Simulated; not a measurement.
# The band structure of N₂

N₂, tetragonal, space group P4₂/mnm (No. 136), a = 3.715 Å and c = 4.960 Å. The bands below were calculated with the LDA functional (a plane-wave cutoff of 420 eV and 6 × 6 × 6 k-points). Dots are the computed points. Zero is the top of the valence band.

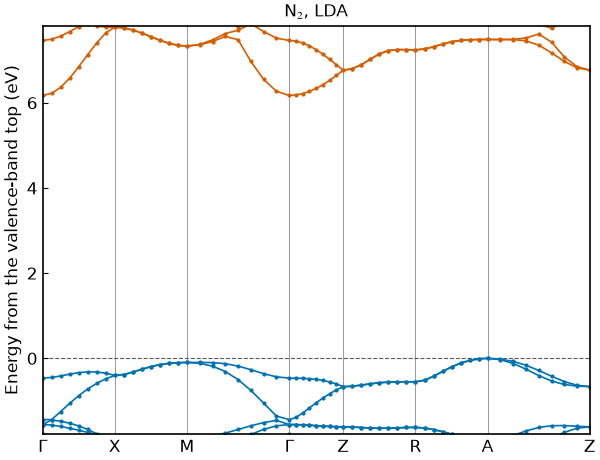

Along this path the valence-band top lies at A and the conduction-band bottom at Γ. The gap between them is 6.17 eV and indirect; the smallest vertical gap is 6.64 eV, at Γ. LDA as a rule gives too small a gap, so the measured one is probably larger. The run says nothing on whether this crystal structure is the stable one.

| point | highest filled (eV) | lowest empty (eV) | difference (eV) |
| --- | --- | --- | --- |
| Γ | −0.46 | 6.17 | 6.64 |
| X | −0.40 | 7.78 | 8.18 |
| M | −0.10 | 7.33 | 7.43 |
| Z | −0.67 | 6.76 | 7.43 |
| R | −0.55 | 7.24 | 7.79 |
| A | 0.00 | 7.49 | 7.49 |

Wall times of the underlying runs (LDA, N, 4 atoms, k-mesh 6×6×6, cutoff 420 eV), all on 2 threads of Arm Neoverse V2, shared host:

| run | dense mesh | wall time |
| --- | --- | --- |
| cell relaxation | – | 9.9 s |
| SCF, dense-mesh levels and bands, from a saved state | 16×16×12 | 7.4 s |
